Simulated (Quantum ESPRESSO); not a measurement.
**KFeF3: orders under volume**

How does volume change the magnetic state of KFeF3?

Program: Quantum ESPRESSO 7.5. Level of theory: PBE with U = 4.5 eV on Fe d (ortho-atomic projectors); plane waves with GBRV 1.5 PBE potentials, no spin-orbit coupling. Results are calculated unless marked as measured.

## Step 1: The starting structure

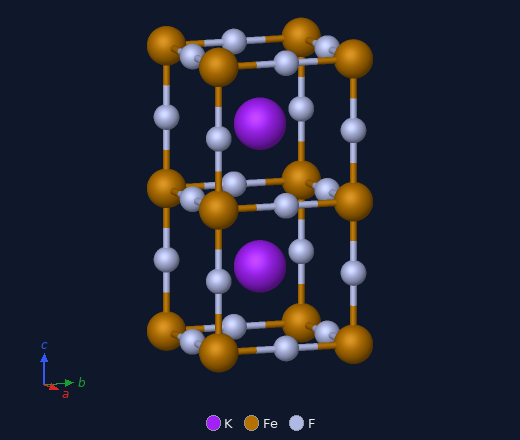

Start, viewed slightly off an axis; potassium purple, iron orange, fluorine light blue. 1×1×2 cells are drawn. Some periodic images of atoms are drawn too.

The cell comes from the Crystallography Open Database.

## Step 2: Volume 0.92, ferro +

All lengths scale alike; the factor is that of the volume. Atoms keep their fractional places. Seeded atoms are those given a starting moment.

The input, pw.in:

```
&CONTROL
  calculation = 'scf'
  prefix = 'pwscf'
  outdir = './tmp'
  pseudo_dir = './pseudo'
  disk_io = 'nowf'
  tprnfor = .true.
  tstress = .true.
/
&SYSTEM
  ibrav = 0
  celldm(1) = 8
  nat = 5
  ntyp = 3
  ecutwfc = 40
  ecutrho = 280
  nbnd = 34
  occupations = 'smearing'
  smearing = 'fd'
  degauss = 0.00367493
  nspin = 2
  starting_magnetization(1) = 0
  starting_magnetization(2) = 0.25
  starting_magnetization(3) = 0
/
&ELECTRONS
  conv_thr = 1d-08
  electron_maxstep = 150
  mixing_beta = 0.3
/
ATOMIC_SPECIES
K      39.0983 k_pbe_v1.4.uspp.F.UPF
Fe     55.8450 fe_pbe_v1.5.uspp.F.UPF
F      18.9984 f_pbe_v1.4.uspp.F.UPF
CELL_PARAMETERS alat
   0.9464862062518    0.0000000000000    0.0000000000000
   0.0000000000000    0.9464862062518    0.0000000000000
   0.0000000000000    0.0000000000000    0.9464862062518
ATOMIC_POSITIONS crystal
K       0.5000000000    0.5000000000    0.5000000000
Fe      0.0000000000    0.0000000000    0.0000000000
F       0.5000000000    0.0000000000    0.0000000000
F       0.0000000000    0.5000000000    0.0000000000
F       0.0000000000    0.0000000000    0.5000000000
K_POINTS automatic
6 6 6 0 0 0
HUBBARD {ortho-atomic}
U Fe-3d 4.5000
```

On the command line:

```sh
$ OMP_NUM_THREADS=1 mpirun -n 2 pw.x -nk 2 -in pw.in > pw.out
```

The program printed:

```text
Program PWSCF v.7.5 starts

     Message from routine setup:
     using ibrav=0 with symmetry is DISCOURAGED, use correct ibrav instead

     K-points division:     npool     =       2
     Subspace diagonalization in iterative solution of the eigenvalue problem:

     bravais-lattice index     =            0
     lattice parameter (alat)  =       8.0000  a.u.
     unit-cell volume          =     434.1230 (a.u.)^3
     number of atoms/cell      =            5
     number of atomic types    =            3
     number of electrons       =        46.00
     number of Kohn-Sham states=           34
     kinetic-energy cutoff     =      40.0000  Ry
     charge density cutoff     =     280.0000  Ry
     scf convergence threshold =      1.0E-08
     mixing beta               =       0.3000
     number of iterations used =            8  plain     mixing
     Exchange-correlation=  SLA  PW   PBX  PBC
                           (   1   4   3   4   0   0   0)
     Hubbard projectors: ortho-atomic
     Hubbard parameters of DFT+U (Dudarev formulation) in eV:
     U(Fe-3d) =  4.5000

     Internal variables: lda_plus_u =T, lda_plus_u_kind = 0

     Internal variables: orbital_resolved =F, hub_pot_fix =F, apply_U = F

     celldm(1)=   8.000000  celldm(2)=   0.000000  celldm(3)=   0.000000
     celldm(4)=   0.000000  celldm(5)=   0.000000  celldm(6)=   0.000000

     crystal axes: (cart. coord. in units of alat)
               a(1) = (   0.946486   0.000000   0.000000 )
               a(2) = (   0.000000   0.946486   0.000000 )
               a(3) = (   0.000000   0.000000   0.946486 )

     reciprocal axes: (cart. coord. in units 2 pi/alat)
               b(1) = (  1.056539  0.000000  0.000000 )
               b(2) = (  0.000000  1.056539  0.000000 )
               b(3) = (  0.000000  0.000000  1.056539 )

     PseudoPot. # 1 for K  read from file:
     k_pbe_v1.4.uspp.F.UPF
     Pseudo is Ultrasoft + core correction, Zval =  9.0

     PseudoPot. # 2 for Fe read from file:
     fe_pbe_v1.5.uspp.F.UPF
     Pseudo is Ultrasoft + core correction, Zval = 16.0

     PseudoPot. # 3 for F  read from file:
     f_pbe_v1.4.uspp.F.UPF
     Pseudo is Ultrasoft, Zval =  7.0

     atomic species   valence    mass     pseudopotential
     K                 9.00    39.09830     K ( 1.00)
     Fe               16.00    55.84500     Fe( 1.00)
     F                 7.00    18.99840     F ( 1.00)

     Starting magnetic structure
     atomic species   magnetization
     K               0.000
     Fe              0.250
     F               0.000

     48 Sym. Ops., with inversion, found

   Cartesian axes

     site n.     atom                  positions (alat units)
         1        K      tau(   1) = (   0.4732431   0.4732431   0.4732431  )
         2        Fe     tau(   2) = (   0.0000000   0.0000000   0.0000000  )
         3        F      tau(   3) = (   0.4732431   0.0000000   0.0000000  )
         4        F      tau(   4) = (   0.0000000   0.4732431   0.0000000  )
         5        F      tau(   5) = (   0.0000000   0.0000000   0.4732431  )

     number of k points=    20  Fermi-Dirac smearing, width (Ry)=  0.0037
                       cart. coord. in units 2pi/alat
        k(    1) = (   0.0000000   0.0000000   0.0000000), wk =   0.0046296
        k(    2) = (   0.0000000   0.0000000   0.1760899), wk =   0.0277778
        k(    3) = (   0.0000000   0.0000000   0.3521798), wk =   0.0277778
        k(    4) = (   0.0000000   0.0000000  -0.5282697), wk =   0.0138889
        k(    5) = (   0.0000000   0.1760899   0.1760899), wk =   0.0555556
        [... 15 further k-points ...]

     Dense  grid:    34457 G-vectors     FFT dimensions: (  45,  45,  45)

     Smooth grid:    14795 G-vectors     FFT dimensions: (  32,  32,  32)

     Check: negative core charge=   -0.000022
     Generating pointlists ...
     new r_m :   0.2761 (alat units)  2.2086 (a.u.) for type    1
     new r_m :   0.1952 (alat units)  1.5617 (a.u.) for type    2
     new r_m :   0.1952 (alat units)  1.5617 (a.u.) for type    3

     Initial potential from superposition of free atoms

     starting charge      44.4966, renormalised to      46.0000

     STARTING HUBBARD OCCUPATIONS:

     =================== HUBBARD OCCUPATIONS ===================
     ------------------------ ATOM    2 ------------------------
     Tr[ns(  2)] (up, down, total) =   5.00000  0.00000  5.00000
     Atomic magnetic moment for atom   2 =   5.00000
     [... lines left out ...]
     Number of occupied Hubbard levels =    5.0000

     Atomic wfc used for Hubbard projectors are orthogonalized

     Starting wfcs are   33 randomized atomic wfcs +    1 random wfcs

     Self-consistent Calculation

     iteration #  1     ecut=    40.00 Ry     beta= 0.30
     Davidson diagonalization with overlap
     ethr =  1.00E-02,  avg # of iterations =  6.6

     =================== HUBBARD OCCUPATIONS ===================
     ------------------------ ATOM    2 ------------------------
     Tr[ns(  2)] (up, down, total) =   4.96062  1.10839  6.06902
     Atomic magnetic moment for atom   2 =   3.85223
     [... lines left out ...]
     Number of occupied Hubbard levels =    6.0690

     Threshold (ethr) on eigenvalues was too large:
     Diagonalizing with lowered threshold

     Davidson diagonalization with overlap
     ethr =  3.14E-04,  avg # of iterations =  2.8

     total energy              =    -453.38359591 Ry
     estimated scf accuracy    <       0.14889692 Ry

     total magnetization       =     4.07 Bohr mag/cell
     absolute magnetization    =     4.07 Bohr mag/cell

     iteration #  2     ecut=    40.00 Ry     beta= 0.30
     Davidson diagonalization with overlap
     ethr =  3.24E-04,  avg # of iterations =  2.2

     total energy              =    -453.39401407 Ry
     estimated scf accuracy    <       0.04341549 Ry

     total magnetization       =     4.00 Bohr mag/cell
     absolute magnetization    =     4.01 Bohr mag/cell

     [... further iterations left out ...]

     iteration # 10     ecut=    40.00 Ry     beta= 0.30
     Davidson diagonalization with overlap
     ethr =  3.22E-10,  avg # of iterations =  2.1

     total energy              =    -453.39887644 Ry
     estimated scf accuracy    <       0.00000002 Ry

     total magnetization       =     4.00 Bohr mag/cell
     absolute magnetization    =     4.03 Bohr mag/cell

     iteration # 11     ecut=    40.00 Ry     beta= 0.30
     Davidson diagonalization with overlap
     ethr =  3.45E-11,  avg # of iterations =  2.3

     Magnetic moment per site  (integrated on atomic sphere of radius R)
     atom   1 (R=0.276)  charge=  7.6309  magn= -0.0028
     atom   2 (R=0.195)  charge= 13.2379  magn=  3.4539
     atom   3 (R=0.195)  charge=  6.5528  magn=  0.0768
     atom   4 (R=0.195)  charge=  6.5528  magn=  0.0768
     atom   5 (R=0.195)  charge=  6.5528  magn=  0.0768

     End of self-consistent calculation

     =================== HUBBARD OCCUPATIONS ===================
     ------------------------ ATOM    2 ------------------------
     Tr[ns(  2)] (up, down, total) =   4.96703  1.19384  6.16087
     Atomic magnetic moment for atom   2 =   3.77319
     [... lines left out ...]
     Number of occupied Hubbard levels =    6.1609

     [... lines left out ...]
     the Fermi energy is     9.9742 ev

!    total energy              =    -453.39887658 Ry
     estimated scf accuracy    <          3.5E-09 Ry
     smearing contrib. (-TS)   =      -0.00222094 Ry
     internal energy E=F+TS    =    -453.39665564 Ry

     The total energy is F=E-TS. E is the sum of the following terms:
     one-electron contribution =    -275.27700301 Ry
     hartree contribution      =     160.63729730 Ry
     xc contribution           =     -66.82125551 Ry
     ewald contribution        =    -272.07614120 Ry
     Hubbard energy            =       0.14044678 Ry

     total magnetization       =     4.00 Bohr mag/cell
     absolute magnetization    =     4.03 Bohr mag/cell

     convergence has been achieved in  11 iterations

     Forces acting on atoms (cartesian axes, Ry/au):

     atom    1 type  1   force =     0.00000000    0.00000000    0.00000000
     atom    2 type  2   force =     0.00000000    0.00000000    0.00000000
     atom    3 type  3   force =     0.00000000    0.00000000    0.00000000
     atom    4 type  3   force =     0.00000000    0.00000000    0.00000000
     atom    5 type  3   force =     0.00000000    0.00000000    0.00000000

     Total force =     0.000000     Total SCF correction =     0.000000

     Computing stress (Cartesian axis) and pressure

          total   stress  (Ry/bohr**3)                   (kbar)     P=      102.46
   0.00069654   0.00000000   0.00000000          102.46        0.00        0.00
   0.00000000   0.00069654   0.00000000            0.00      102.46        0.00
   0.00000000   0.00000000   0.00069654            0.00        0.00      102.46

=------------------------------------------------------------------------------=
   JOB DONE.
=------------------------------------------------------------------------------=
```

Run time: 25 s. Hardware: 2 MPI ranks of AMD EPYC 7R43, shared host; peak memory 0.31 GiB; 50 s of CPU time.

Spin moment in the atom's sphere by atom:

| atom | spin moment in the atom's sphere (μB) |
| --- | --- |
| K1 | 0.00 |
| Fe2 | 3.45 |
| F3 | 0.08 |
| F4 | 0.08 |
| F5 | 0.08 |

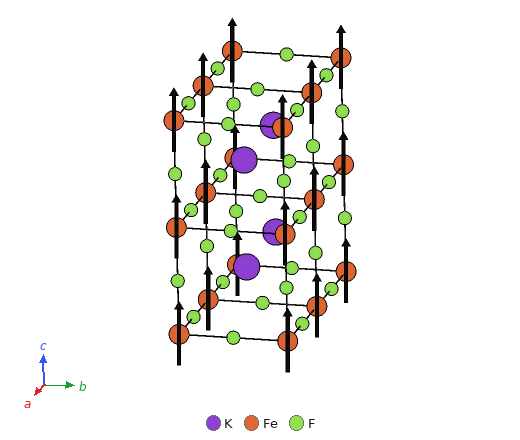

Spin moment in the atom's sphere as arrows, the longest 3.45 μB. Up and down stand for the sign. Arrows give size and sign along the axis of quantisation, drawn up and down the page. 2×1×2 cells are drawn. Some periodic images of atoms are drawn too.

Read from the output:

```
smearing term TS       : 0.03022 eV
pressure               : 10.25 GPa
magnetization          : 4 μB
absolute magnetization : 4.034 μB
final state            : ferromagnetic
```

## Step 3: Volume 0.92, antiferro q=(1/2,1/2,1/2) +-

The wavevector q is in fractions of the reciprocal vectors of the crystal's primitive cell, as the cells of these inputs are built from it; moments change sign between cells as cos(2π q·R).

The input, pw.in:

```
&CONTROL
  calculation = 'scf'
  prefix = 'pwscf'
  outdir = './tmp'
  pseudo_dir = './pseudo'
  disk_io = 'nowf'
  tprnfor = .true.
  tstress = .true.
/
&SYSTEM
  ibrav = 0
  celldm(1) = 8
  nat = 10
  ntyp = 4
  ecutwfc = 40
  ecutrho = 280
  nbnd = 60
  occupations = 'smearing'
  smearing = 'fd'
  degauss = 0.00367493
  nspin = 2
  starting_magnetization(1) = 0
  starting_magnetization(2) = 0.25
  starting_magnetization(3) = -0.25
  starting_magnetization(4) = 0
/
&ELECTRONS
  conv_thr = 2d-08
  electron_maxstep = 150
  mixing_beta = 0.3
/
ATOMIC_SPECIES
K      39.0983 k_pbe_v1.4.uspp.F.UPF
Fe1    55.8450 fe_pbe_v1.5.uspp.F.UPF
Fe2    55.8450 fe_pbe_v1.5.uspp.F.UPF
F      18.9984 f_pbe_v1.4.uspp.F.UPF
CELL_PARAMETERS alat
   1.8929724125013    0.0000000000000    0.0000000000000
   0.9464862062518    0.9464862062518    0.0000000000000
   0.9464862062518    0.0000000000000    0.9464862062518
ATOMIC_POSITIONS crystal
K       0.7500000000    0.5000000000    0.5000000000
K       0.2500000000    0.5000000000    0.5000000000
Fe1     0.0000000000    0.0000000000    0.0000000000
Fe2     0.5000000000    0.0000000000    0.0000000000
F       0.2500000000    0.0000000000    0.0000000000
F       0.7500000000    0.0000000000    0.0000000000
F       0.7500000000    0.5000000000    0.0000000000
F       0.2500000000    0.5000000000    0.0000000000
F       0.7500000000    0.0000000000    0.5000000000
F       0.2500000000    0.0000000000    0.5000000000
K_POINTS automatic
3 6 6 0 0 0
HUBBARD {ortho-atomic}
U Fe1-3d 4.5000
U Fe2-3d 4.5000
```

The program printed:

```text
     [... lines left out ...]
Program PWSCF v.7.5 starts
     [... lines left out ...]
     number of atoms/cell      =           10
     [... lines left out ...]
     number of electrons       =        92.00
     number of Kohn-Sham states=           60
     kinetic-energy cutoff     =      40.0000  Ry
     charge density cutoff     =     280.0000  Ry
     scf convergence threshold =      2.0E-08
     [... lines left out ...]
     48 Sym. Ops., with inversion, found
     [... lines left out ...]
     number of k points=    10  Fermi-Dirac smearing, width (Ry)=  0.0037
     [... lines left out ...]
     iteration # 16     ecut=    40.00 Ry     beta= 0.30
     [... lines left out ...]
     Magnetic moment per site  (integrated on atomic sphere of radius R)
     atom   1 (R=0.276)  charge=  7.6311  magn= -0.0000
     atom   2 (R=0.276)  charge=  7.6311  magn= -0.0000
     atom   3 (R=0.195)  charge= 13.2459  magn=  3.4139
     atom   4 (R=0.195)  charge= 13.2457  magn= -3.4140
     atom   5 (R=0.195)  charge=  6.5544  magn= -0.0000
     atom   6 (R=0.195)  charge=  6.5544  magn= -0.0000
     atom   7 (R=0.195)  charge=  6.5544  magn= -0.0000
     atom   8 (R=0.195)  charge=  6.5544  magn= -0.0000
     atom   9 (R=0.195)  charge=  6.5544  magn= -0.0000
     atom  10 (R=0.195)  charge=  6.5544  magn= -0.0000
     [... lines left out ...]
     Tr[ns(  3)] (up, down, total) =   4.96022  1.20390  6.16412
     [... lines left out ...]
     Tr[ns(  4)] (up, down, total) =   1.20375  4.96022  6.16397
     [... lines left out ...]
     the Fermi energy is    10.0952 ev
!    total energy              =    -906.77904615 Ry
     estimated scf accuracy    <          8.3E-09 Ry
     smearing contrib. (-TS)   =      -0.01372030 Ry
     [... lines left out ...]
     total magnetization       =    -0.00 Bohr mag/cell
     absolute magnetization    =     7.65 Bohr mag/cell
     convergence has been achieved in  16 iterations
     [... lines left out ...]
     Total force =     0.000047     Total SCF correction =     0.000290
     [... lines left out ...]
          total   stress  (Ry/bohr**3)                   (kbar)     P=      110.04
     [... lines left out ...]
```

It took 93 s on 2 MPI ranks; peak memory 0.57 GiB.

Spin moment in the atom's sphere by atom:

| atom | spin moment in the atom's sphere (μB) |
| --- | --- |
| K1 | 0.00 |
| K2 | 0.00 |
| Fe3 | 3.41 |
| Fe4 | -3.41 |
| F5 | 0.00 |
| F6 | 0.00 |
| F7 | 0.00 |
| F8 | 0.00 |
| F9 | 0.00 |
| F10 | 0.00 |

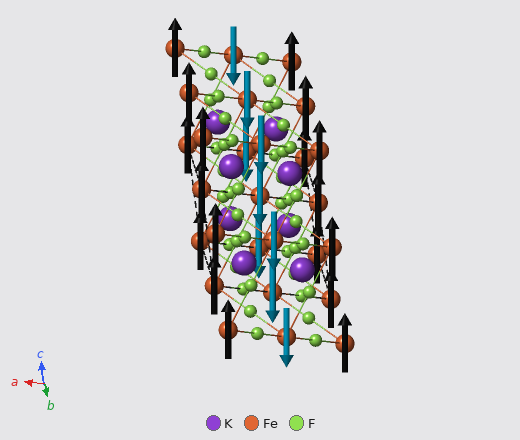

Spin moment in the atom's sphere as arrows, the longest 3.41 μB. Up and down stand for the sign. Arrows give size and sign along the axis of quantisation, drawn up and down the page. The two directions have two colours. 1×2×2 cells are drawn. Some periodic images of atoms are drawn too.

This step gave:

```yaml
smearing_term_ts: 0.1867 eV
pressure: 11.00 GPa
magnetization: 0 μB
absolute_magnetization: 7.652 μB
final_state: antiferromagnetic
```

## Step 4: Volume 0.92, no spin polarisation

The input, pw.in:

```
&CONTROL
  calculation = 'scf'
  prefix = 'pwscf'
  outdir = './tmp'
  pseudo_dir = './pseudo'
  disk_io = 'nowf'
  tprnfor = .true.
  tstress = .true.
/
&SYSTEM
  ibrav = 0
  celldm(1) = 8
  nat = 5
  ntyp = 3
  ecutwfc = 40
  ecutrho = 280
  nbnd = 32
  occupations = 'smearing'
  smearing = 'fd'
  degauss = 0.00367493
/
&ELECTRONS
  conv_thr = 1d-08
  electron_maxstep = 150
  mixing_beta = 0.3
/
ATOMIC_SPECIES
K      39.0983 k_pbe_v1.4.uspp.F.UPF
Fe     55.8450 fe_pbe_v1.5.uspp.F.UPF
F      18.9984 f_pbe_v1.4.uspp.F.UPF
CELL_PARAMETERS alat
   0.9464862062518    0.0000000000000    0.0000000000000
   0.0000000000000    0.9464862062518    0.0000000000000
   0.0000000000000    0.0000000000000    0.9464862062518
ATOMIC_POSITIONS crystal
K       0.5000000000    0.5000000000    0.5000000000
Fe      0.0000000000    0.0000000000    0.0000000000
F       0.5000000000    0.0000000000    0.0000000000
F       0.0000000000    0.5000000000    0.0000000000
F       0.0000000000    0.0000000000    0.5000000000
K_POINTS automatic
6 6 6 0 0 0
HUBBARD {ortho-atomic}
U Fe-3d 4.5000
```

The program printed:

```text
     [... lines left out ...]
Program PWSCF v.7.5 starts
     [... lines left out ...]
     number of atoms/cell      =            5
     [... lines left out ...]
     number of electrons       =        46.00
     number of Kohn-Sham states=           32
     kinetic-energy cutoff     =      40.0000  Ry
     charge density cutoff     =     280.0000  Ry
     scf convergence threshold =      1.0E-08
     [... lines left out ...]
     48 Sym. Ops., with inversion, found
     [... lines left out ...]
     number of k points=    20  Fermi-Dirac smearing, width (Ry)=  0.0037
     [... lines left out ...]
     iteration # 11     ecut=    40.00 Ry     beta= 0.30
     [... lines left out ...]
     Tr[ns(  2)] =   6.30994
     [... lines left out ...]
     the Fermi energy is     7.3492 ev
!    total energy              =    -453.35794123 Ry
     estimated scf accuracy    <          4.8E-10 Ry
     smearing contrib. (-TS)   =      -0.00000000 Ry
     [... lines left out ...]
     convergence has been achieved in  11 iterations
     [... lines left out ...]
     Total force =     0.000000     Total SCF correction =     0.000000
     [... lines left out ...]
          total   stress  (Ry/bohr**3)                   (kbar)     P=        7.93
     [... lines left out ...]
```

Wall time 14 s (2 MPI ranks); peak memory 0.25 GiB.

This step gave:

| Quantity | Value |
| --- | --- |
| smearing term TS | 1.70e-11 eV |
| pressure | 0.7926 GPa |
| final state | non-magnetic (no spin polarisation) |

[end of part 1 of 2]

[Logs and program files are shortened in this print: banners, set-up blocks, solver, clock and traceback lines can be left out without a mark of their own.]

[Logs are printed without paths, hosts, clocks, repeated set-up lines and the standing remarks that a program may print on its own settings, such as how far it seeks lower states.]

[Hosts, paths, dates, database ids (printed as entryN), source tags and the programs' standing remarks are cut or masked in the printed files.]

[Where a cell is said to come from a database of computed structures, the database is the Materials Project.]
